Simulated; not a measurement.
LaNi$_{2}$As$_{2}$: single-point calculation (part 1 of 2)

The run: single-point calculation of LaNi$_{2}$As$_{2}$ (P4/nmm, 10 atoms in the cell). Method and program: DFT PBE, scalar-relativistic, plane waves, PAW, spin-polarised.

The structure derives from a Materials Project entry. Figures and captions count atoms from 1; the log counts them from 0 in places.

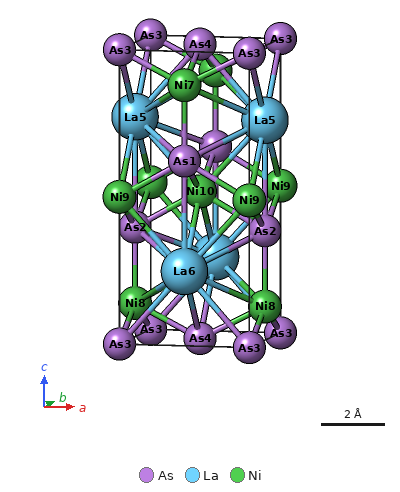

Fig. 1: The structure as given in the input (ball-and-stick view of the cell of the calculation, seen slightly off an axis; atoms are numbered from 1 in the order of the input). An atom can appear more than once, as a periodic image.

The input
```yaml
crystal:
  lattice:
    - [4.26264604, 0.0, 0.0]
    - [0.0, 4.26264604, 0.0]
    - [0.0, 0.0, 9.45377701]
  atoms:
    - { symbol: As, position: [0.5, 0.0, 0.62793158] }
    - { symbol: As, position: [0.0, 0.5, 0.37206842] }
    - { symbol: As, position: [0.0, 0.0, 0.0] }
    - { symbol: As, position: [0.5, 0.5, 0.0] }
    - { symbol: La, position: [0.0, 0.5, 0.74734212] }
    - { symbol: La, position: [0.5, 0.0, 0.25265788] }
    - { symbol: Ni, position: [0.5, 0.0, 0.88544158], spin: 0.8 }
    - { symbol: Ni, position: [0.0, 0.5, 0.11455842], spin: 0.8 }
    - { symbol: Ni, position: [0.0, 0.0, 0.5], spin: 0.8 }
    - { symbol: Ni, position: [0.5, 0.5, 0.5], spin: 0.8 }
basis:
  ecutwfc: 420
kpoints:
  mp_grid: { grid: [4, 4, 2] }
hamiltonian:
  xc: pbe
scf:
  occupations: { method: gaussian, width: 0.1 }
  lower_state_search: "off"
output:
  forces: true
  stress: true
  eigenvalues: true
  populations: true
magnetization:
  spin_polarized: true
```

Launch command:
```bash
dft run input.yaml --threads 8 --pin off --max-ram 14336MiB --backend cpu --events-out ev --progress --plain --runs-dir out
```

Log
```
La: projections on atomic orbitals take those of the free atom [Kr 4d10] 4f0 5s2 5p6 5d1 6s2, of charge +0.00 (hamiltonian.pseudopotentials.projection_atoms); the dataset's partial waves leave at most 1.9e-5 of an orbital's norm unspanned inside its sphere
Engine: dft, x86_64-unknown-linux-gnu
Pseudopotentials: kind: paw
Pseudopotential: As, paw, valence charge 15, recommended cutoff 420 eV (normal), As.paw
Pseudopotential: La, paw, valence charge 11, recommended cutoff 420 eV (normal), La.paw
Pseudopotential: Ni, paw, valence charge 18, recommended cutoff 420 eV (normal), Ni.paw
Functional definition: PBE
  parameter kappa = 0.804
  parameter beta = 0.06672455060314922
  exchange = pbe_x(kappa = kappa, mu = beta*pi^2/3)
  correlation = pbe_c(beta = beta)
Crystal: 10 atoms, lattice volume = 171.777 Å³
Basis set: ecut = 420 eV, 3351 PW (Γ), exchange–correlation on 60×60×128 points (8 copies of the dense FFT grid, shifted against one another)
Bands: 95, of which v1, the nominal top of the filled ones, is band 77 counted from 1 (76 counted from 0)
Symmetry: 16 space group operations
Space group: P4/nmm (ITA 129), of the structure as read, at distance tolerance 5.6e-5 Å
Magnetic group: BNS 129.411 (UNI 1071), of the structure as read, at distance tolerance 5.6e-5 Å
k-points: 12 of 32
Non-local potential: As, projectors of the file, l = 0: 2, l = 1: 2, l = 2: 3, l = 3: 1
Non-local potential: La, projectors of the file, l = 0: 3, l = 1: 2, l = 2: 2, l = 3: 3
Non-local potential: Ni, projectors of the file, l = 0: 3, l = 1: 2, l = 2: 3, l = 3: 1
PAW form: soft (Blöchl's): semilocal exchange-correlation on the pseudo side does not see the compensation charge
PAW one-centre angular grid: As, 590 points (default); XC on 64 Gauss nodes
PAW one-centre angular grid: La, 590 points (default); XC on 64 Gauss nodes
PAW one-centre angular grid: Ni, 590 points (default); XC on 64 Gauss nodes
Initial density: superposition of atomic densities (chi_scale 0.1, normalization cell, long waves kept (reshape's long-wave potential 0.01 eV rms))
Starting moments: Σ|m| = 3.2 μB on 4 of 10 sites
Initial wavefunctions: pseudopotential atomic-orbital guess
Functional: x = pbe(κ = 0.804, μ = 0.2195149727645171), c = pbe(β = 0.06672455060314922)
SCF iter   1: F=—  HF=-55293.158083 eV  |F-HF|=—  |Δ(HF+E_count)|=         —  Δρ=4.07e-2 (↑4.07e-2 ↓3.92e-2)  dr2=6.98e0  dr2_m=1.80e0  M=0.808 μB ∫|m|=1.331 μB  β_m=0.30  ethr=3.10e-3  ⟨swp⟩=5.8  Hψ=7444  notcnv=0
preconditioner: auto → Resta (q_TF=auto, 2.679 Å⁻¹)  ε∞=13.1  [insulator: Δε(μ)=0.099 eV  Ē_g=7.181 eV  σ=0.100 eV  W_gap=0.51  n_scr=56 (ndim 8)  ℏωp=25.0 eV  f_vac=0.000  D(μ)=3.69/eV (n_scr^D=16)  ε∞_Penn≈13.1]
spin=Collinear: Resta preconditioning applied to the charge; magnetization (m = ρ↑ − ρ↓) channel mixes plain (no charge-response kernel on spin).
SCF iter   2: F=—  HF=-55292.717405 eV  |F-HF|=—  |Δ(HF+E_count)|=   4.41e-1  Δρ=4.09e-2 (↑2.68e-2 ↓4.09e-2)  dr2=3.68e0  dr2_m=1.16e0  M=0.753 μB ∫|m|=1.145 μB  β_m=0.30  ethr=3.10e-3  ⟨swp⟩=2.1  Hψ=2832  notcnv=0  defer=250
preconditioner: auto → Kerker (q_TF=auto, 2.679 Å⁻¹)  [metal: Δε(μ)=0.066 eV  Ē_g=7.472 eV  σ=0.100 eV  W_gap=0.33  n_scr=56 (ndim 8)  ℏωp=25.0 eV  f_vac=0.000  D(μ)=5.99/eV (n_scr^D=54)]
spin=Collinear: Kerker preconditioning applied to the charge; magnetization (m = ρ↑ − ρ↓) channel mixes plain (no charge-response kernel on spin).
SCF iter   3: F=—  HF=-55292.632891 eV  |F-HF|=—  |Δ(HF+E_count)|=   8.45e-2  Δρ=3.37e-2 (↑2.93e-2 ↓3.37e-2)  dr2=4.18e0  dr2_m=8.55e-1  M=0.510 μB ∫|m|=0.922 μB  β_m=0.30  ethr=2.39e-3  ⟨swp⟩=2.7  Hψ=2823  notcnv=0  defer=250
SCF iter   4: F=—  HF=-55292.289684 eV  |F-HF|=—  |Δ(HF+E_count)|=   3.43e-1  Δρ=2.22e-2 (↑2.22e-2 ↓1.53e-2)  dr2=2.86e-1  dr2_m=5.06e-1  M=0.479 μB ∫|m|=0.828 μB  β_m=0.30  ethr=2.39e-3  ⟨swp⟩=2.7  Hψ=3369  notcnv=0  defer=266
SCF iter   5: F=—  HF=-55292.282943 eV  |F-HF|=—  |Δ(HF+E_count)|=   6.74e-3  Δρ=1.81e-2 (↑1.29e-2 ↓1.81e-2)  dr2=1.21e-1  dr2_m=3.66e-1  M=0.377 μB ∫|m|=0.674 μB  β_m=0.30  ethr=1.86e-4  ⟨swp⟩=2.0  Hψ=3586  notcnv=0  defer=266
SCF iter   6: F=—  HF=-55292.274713 eV  |F-HF|=—  |Δ(HF+E_count)|=   8.23e-3  Δρ=1.38e-2 (↑1.38e-2 ↓1.10e-2)  dr2=5.00e-2  dr2_m=2.37e-1  M=0.314 μB ∫|m|=0.588 μB  β_m=0.30  ethr=7.85e-5  ⟨swp⟩=2.0  Hψ=3986  notcnv=0  defer=266
SCF iter   7: F=—  HF=-55292.292426 eV  |F-HF|=—  |Δ(HF+E_count)|=   1.77e-2  Δρ=1.17e-2 (↑1.17e-2 ↓8.48e-3)  dr2=1.79e-2  dr2_m=1.60e-1  M=0.259 μB ∫|m|=0.503 μB  β_m=0.30  ethr=3.24e-5  ⟨swp⟩=2.0  Hψ=2690  notcnv=0  defer=269
SCF iter   8: F=—  HF=-55292.299856 eV  |F-HF|=—  |Δ(HF+E_count)|=   7.43e-3  Δρ=8.68e-3 (↑8.68e-3 ↓7.92e-3)  dr2=1.51e-3  dr2_m=1.08e-1  M=0.222 μB ∫|m|=0.429 μB  β_m=0.30  ethr=1.16e-5  ⟨swp⟩=2.0  Hψ=3860  notcnv=0  defer=267
SCF iter   9: F=—  HF=-55292.305631 eV  |F-HF|=—  |Δ(HF+E_count)|=   5.78e-3  Δρ=7.11e-3 (↑6.59e-3 ↓7.11e-3)  dr2=5.38e-4  dr2_m=7.38e-2  M=0.190 μB ∫|m|=0.367 μB  β_m=0.30  ethr=9.79e-7  ⟨swp⟩=2.3  Hψ=3647  notcnv=0  defer=261
Mixer restart at iter 9: flushing history
spin-set hold released at iteration 9 (site moments contracting): the magnetisation degrees of freedom join the quasi-Newton model from the next iteration; the mixer history was flushed
SCF iter  10: F=—  HF=-55292.310044 eV  |F-HF|=—  |Δ(HF+E_count)|=   4.41e-3  Δρ=5.76e-3 (↑5.61e-3 ↓5.76e-3)  dr2=1.57e-4  dr2_m=5.08e-2  M=0.162 μB ∫|m|=0.314 μB  β_m=0.47  ethr=3.49e-7  ⟨swp⟩=2.0  Hψ=3749  notcnv=0  defer=257
SCF iter  11: F=—  HF=-55292.322748 eV  |F-HF|=—  |Δ(HF+E_count)|=   1.27e-2  Δρ=3.99e-3 (↑3.14e-3 ↓3.99e-3)  dr2=5.34e-2  dr2_m=5.94e-3  M=0.065 μB ∫|m|=0.126 μB  β_m=0.43  ethr=1.02e-7  ⟨swp⟩=3.1  Hψ=5122  notcnv=0  defer=257
SCF iter  12: F=—  HF=-55292.320257 eV  |F-HF|=—  |Δ(HF+E_count)|=   2.49e-3  Δρ=1.03e-3 (↑2.68e-4 ↓1.03e-3)  dr2=1.23e-3  dr2_m=5.96e-4  M=0.016 μB ∫|m|=0.042 μB  β_m=0.54  ethr=1.02e-7  ⟨swp⟩=3.0  Hψ=4767  notcnv=0  defer=257
SCF iter  13: F=—  HF=-55292.320586 eV  |F-HF|=—  |Δ(HF+E_count)|=   3.29e-4  Δρ=9.72e-4 (↑9.72e-4 ↓6.43e-4)  dr2=2.66e-3  dr2_m=2.53e-4  M=0.009 μB ∫|m|=0.027 μB  β_m=0.53  ethr=1.02e-7  ⟨swp⟩=2.3  Hψ=3943  notcnv=0  defer=252
SCF iter  14: F=—  HF=-55292.320426 eV  |F-HF|=—  |Δ(HF+E_count)|=   1.60e-4  Δρ=4.54e-4 (↑2.24e-4 ↓4.54e-4)  dr2=9.49e-5  dr2_m=1.79e-4  M=0.007 μB ∫|m|=0.022 μB  β_m=0.76  ethr=1.02e-7  ⟨swp⟩=2.0  Hψ=3918  notcnv=0  defer=252
SCF iter  15: F=—  HF=-55292.320499 eV  |F-HF|=—  |Δ(HF+E_count)|=   7.28e-5  Δρ=9.87e-5 (↑8.84e-5 ↓9.87e-5)  dr2=2.09e-5  dr2_m=7.56e-6  M=0.001 μB ∫|m|=0.005 μB  β_m=0.74  ethr=6.16e-8  ⟨swp⟩=2.0  Hψ=3675  notcnv=0  defer=252
SCF iter  16: F=—  HF=-55292.320491 eV  |F-HF|=—  |Δ(HF+E_count)|=   8.24e-6  Δρ=6.42e-5 (↑6.42e-5 ↓4.55e-5)  dr2=1.22e-5  dr2_m=8.29e-7  M=-0.000 μB ∫|m|=0.002 μB  β_m=0.87  ethr=1.36e-8  ⟨swp⟩=2.0  Hψ=3745  notcnv=0  defer=252
SCF iter  17: F=—  HF=-55292.320493 eV  |F-HF|=—  |Δ(HF+E_count)|=   2.61e-6  Δρ=8.13e-5 (↑8.13e-5 ↓6.47e-5)  dr2=2.60e-5  dr2_m=2.31e-7  M=-0.000 μB ∫|m|=0.001 μB  β_m=0.86  ethr=7.90e-9  ⟨swp⟩=2.0  Hψ=2963  notcnv=0  defer=252
SCF iter  18: F=—  HF=-55292.320491 eV  |F-HF|=—  |Δ(HF+E_count)|=   2.51e-6  Δρ=8.74e-6 (↑8.74e-6 ↓3.63e-6)  dr2=1.59e-7  dr2_m=1.82e-8  M=-0.000 μB ∫|m|=0.000 μB  β_m=0.84  ethr=7.90e-9  ⟨swp⟩=2.0  Hψ=2873  notcnv=0  defer=252
iter 19 did not close the SCF: its close was put off for a magnetic moment that had not settled (scf_convergence_deferred on its scf_iter line)
SCF iter  19: F=-55292.320491 eV  HF=-55292.320491 eV  |F-HF|=1.36e-9  |Δ(HF+E_count)|=   1.83e-8  Δρ=1.43e-6 (↑6.64e-7 ↓1.43e-6)  dr2=2.58e-9  dr2_m=1.34e-9  M=-0.000 μB ∫|m|=0.000 μB  β_m=0.92  ethr=6.49e-11  ⟨swp⟩=11.2  Hψ=10269  notcnv=0
SCF iter  20: F=-55292.320491 eV  HF=-55292.320491 eV  |F-HF|=1.67e-10  |Δ(HF+E_count)|=   1.14e-9  Δρ=2.24e-7 (↑2.24e-7 ↓1.82e-7)  dr2=1.47e-10  dr2_m=2.70e-11  M=-0.000 μB ∫|m|=0.000 μB  ethr=1.67e-12  ⟨swp⟩=1.9  Hψ=6028  notcnv=0
WARN: the starting moments were not kept: the SCF closed with an absolute magnetisation of 1.5e-5 μB, where they sum to 3.2 μB in size (4 sites). That is at most 0.1 of that sum. Measured as dr2_m measures the in/out step, that magnetisation stands 4.1e-11 eV from none, at or under the dr2_threshold of 1.0e-7 eV: it is no larger than a step whose dr2_m would equal this threshold. The system may hold no moment; this SCF shows only that its start led to no more than that. To try another start: raise the starting moments (crystal.atoms[].spin, magnetization.per_species, magnetization.initial_magnetization, or on a non-collinear deck that types none of these the spinor_matrix: blocks that start its atoms; where the total moment is fixed, keep their sum and leave initial_magnetization as it is; typed ones take the place of any that the run laid by itself, positive ones on a crystal's lanthanoids without a Hubbard term where scf.initial_density.shell_occupations: [] is typed) or, if the notice of its spin-set hold's release reads "site moments contracting" or "site moments show no strong build", lengthen the hold (scf.mixing.spin_hold: { on: { confirm: 4 } }). Each may lead to a state that holds a moment. A second SCF, from the converged charge density, with the starting moments and any scf.initial_density.shell_occupations laid on it anew, would have followed, and was not run: the deck does not ask for one (magnetization.retry_lost_moments is false, the default). To let it run, set magnetization.retry_lost_moments: true and run the deck again, where that key's refused combinations let it; where memory then withholds it, that run's warning says so.
SCF 1 converged in 20 iterations: F = -55292.320491 eV  dr2 = 1.47e-10
  greatest PAW one-centre occupation: 1.001 electrons in one spin orbital (limit 2), on the Ni atom at site 9 (counted from 0), in its partial waves of l = 1
```

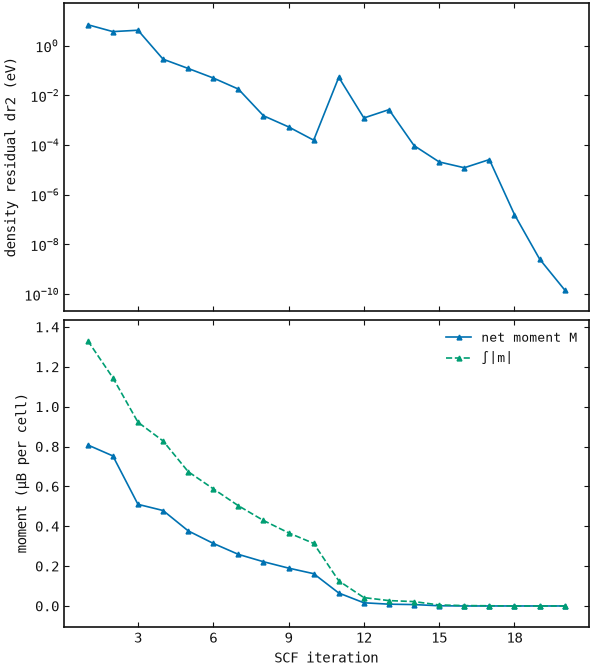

Fig. 2: Convergence of the self-consistent field: density residual dr2 and magnetic moment against the SCF iteration. The residual falls unevenly and jumps up by a factor of two or more 3 times on the way down. The net moment goes from 0.8 to 0.0 μB per cell, and ∫|m| falls to zero.

```
SCF converged after 20 iterations
Magnetization: -0.0000 μB (77.0000 up, 77.0000 down)
Absolute magnetization: 0.0000 μB (∫|ρ↑−ρ↓|, with the PAW one-centre terms)
Spin contamination: 0.0000 ħ² per cell (⟨S²⟩ above its minimum at these occupations)
Per-site moments (μB) at R_I (Å): [(-6.180242031546537e-7, 1.0042073736111032), (-6.180242031467422e-7, 1.004207373611104), (-5.883892960827112e-8, 0.9861638759554814), (-5.883892971238017e-8, 0.9861638759554814), (6.313170464991946e-8, 1.3051088905653259), (6.313170448204155e-8, 1.3051088905653259), (-1.332092857912914e-6, 0.9861638759554814), (-1.332092857786346e-6, 0.9861638759554814), (-1.6681804020893675e-6, 1.0108585639502854), (-1.6681804024933624e-6, 1.0108585639502854)]
Free energy (F): -55292.320491 eV
Harris-Foulkes:  -55292.320491 eV  (|F-HF|=1.67e-10)
Internal energy: -55292.298282 eV  (E = F + TS)
E sigma→0 (E₀):  -55292.309387 eV
Entropy (-TS):   -0.022209 eV (-2.221 meV/atom)
Fermi energy:    15.167487 eV
--- Per-component energies (eV) ---
  E_band       = -2014.040895
  E_kinetic    = 1942.546493
  E_local      = -24871.536106  (includes V_loc(G=0)·N_el)
  E_nonlocal   = 70.705117
  E_hartree    = 11619.285251
  E_xc         = -939.774545
  E_vxc        = -1056.906572  (∫ρ·V_xc dr)
  E_paw        = -24713.563185  (= ΣΔE_a)
  E_vpaw       = -1337.422646  (= ΣTr[D̂ρ^β])
  E_aug_tail   = 0.002105  (compensation charges beyond the density's cutoff)
  E_ewald      = -18399.963412
  E_smearing   = -0.022209  (= −TS)
  E_closure    = 0.000000  (closes the sum)
  Σ components = -55292.320491   (vs F -55292.320491, Δ=0.00e0)
```

The PBE single point behind this (10 atoms in its input) took 3 s (wall time) on 8 threads of AMD EPYC 9R45 (Zen 5), with a peak memory of 1.2 GiB. The host was shared, so the time is rough. The program was a development build.
